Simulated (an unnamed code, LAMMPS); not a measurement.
**What do other settings change for Li+ FSI- in ethylene carbonate and dimethoxyethane at 300 K (182 atoms)?**

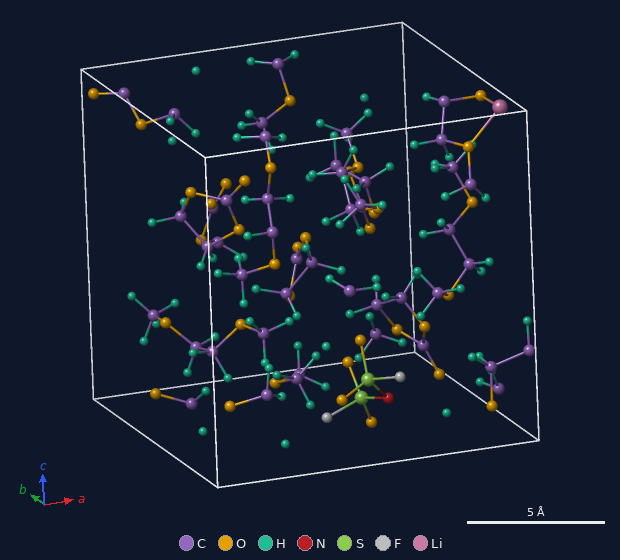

The cell (carbon purple, oxygen orange, hydrogen teal, nitrogen red, sulfur green, fluorine light grey, lithium pink). Bonds to atoms that aren't drawn are left out.

Density of this cell: 1.10 g/cm³. The cell holds 182 atoms: 46 C, 36 O, 94 H, 1 N, 2 S, 2 F and 1 Li. Cell: a = 12.667 Å, b = 12.667 Å, c = 12.667 Å, α = 90.0°, β = 90.0°, γ = 90.0°. 6 ethylene carbonate, 7 dimethoxyethane, 1 Li+, 1 FSI- placed at random, at 1.1 g/cm³; overlaps pushed apart, then 10 ps at 550 K with Joung-Cheatham ions (J. Phys. Chem. B 112, 9020 (2008)); MMFF94 bonds, angles, torsions, charges and radii (Halgren, J. Comput. Chem. 17, 490 (1996)) in harmonic and 12-6 forms; charges of ions scaled by 0.8. Snapshot after 30 ps at 300 K and fixed volume.

Geometry: as built.

Reference run: Kohn-Sham DFT, PBE+D4, PAW (set soft_2), plane waves (unnamed code), cutoff 420 eV, Γ point, fixed occupations.

* r.m.s. force component: 0.9736 eV/Å
* pressure: 1.572 GPa
* gap (highest filled to lowest empty level): 3.83 eV
* SCF cycles: 11
* time: 23 s on 8 threads of Arm Neoverse V2, shared host

Q: Estimate how much each variant changes the results, and its time and memory.
- cutoff 350 eV
- support functions medium
- cutoff 600 eV

Each row is set against the plane-wave reference (Kohn-Sham DFT, PBE+D4, PAW (set soft_2), plane waves; r.m.s. force component 0.974 eV/Å). Energies are set beside the reference only for runs with its functional, potentials and electron count. The program adds a Pulay correction for the finite basis to its stress, so pressure follows the cutoff otherwise than in a code without one. Times are for 8 threads of Arm Neoverse V2, shared host. The reference's time includes ELF and grids, which some other runs skip.

```csv
run,"Δ force, r.m.s. (meV/Å)",share of r.m.s. force (%),Δ energy (meV/atom),Δ pressure (GPa),Δ gap (eV),cycles,time,host memory (GiB)
reference,-,-,-,-,-,11,23 s,2.9
cutoff 350 eV,25.0,2.57,30.4,0.156,4.0e-4,11,18 s,2.3
support functions medium,5.87,0.603,-4.50,-0.027,-1.0e-4,15,1.9 min,4.4
cutoff 600 eV,5.26,0.540,-3.59,-0.0222,3.0e-4,11,35 s,4.6
```

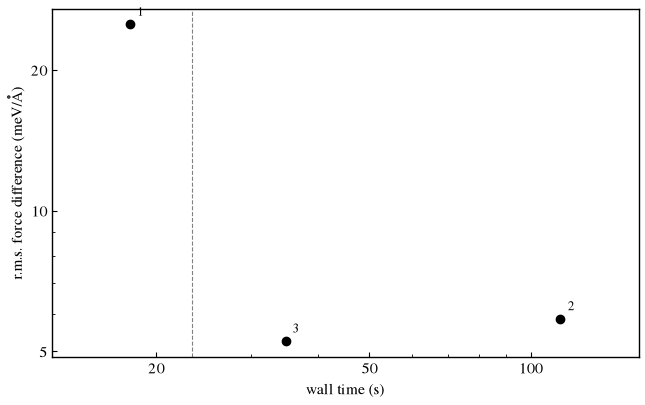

Force difference from the reference against wall time; the dashed line marks the reference's time. Points: 1 cutoff 350 eV; 2 support functions medium; 3 cutoff 600 eV.

Among numerical settings the force difference runs from 5.3 meV/Å (cutoff 600 eV) to 25 meV/Å (cutoff 350 eV). At 182 atoms the run with support functions medium takes roughly 4.9 times the time of plane waves (whose run also made extra analyses, so the like-for-like ratio is larger), in 15 SCF cycles against 11. In energy the support functions at preset levels lie below plane waves at 420 eV. Their grid holds more waves than that cutoff, so part of the difference is likely the reference's own basis error. 

[Logs are printed without paths, hosts, clocks, repeated set-up lines and the standing remarks that a program may print on its own settings, such as how far it seeks lower states.]

[Hosts, paths, dates, database ids (printed as entryN), source tags and the programs' standing remarks are cut or masked in the printed files.]

[The MMFF94 radii named for the starting cell were scaled by 0.96; in molecules described by MMFF94, hydrogen bound to N, O or S took a small fixed 12-6 site in their place.]
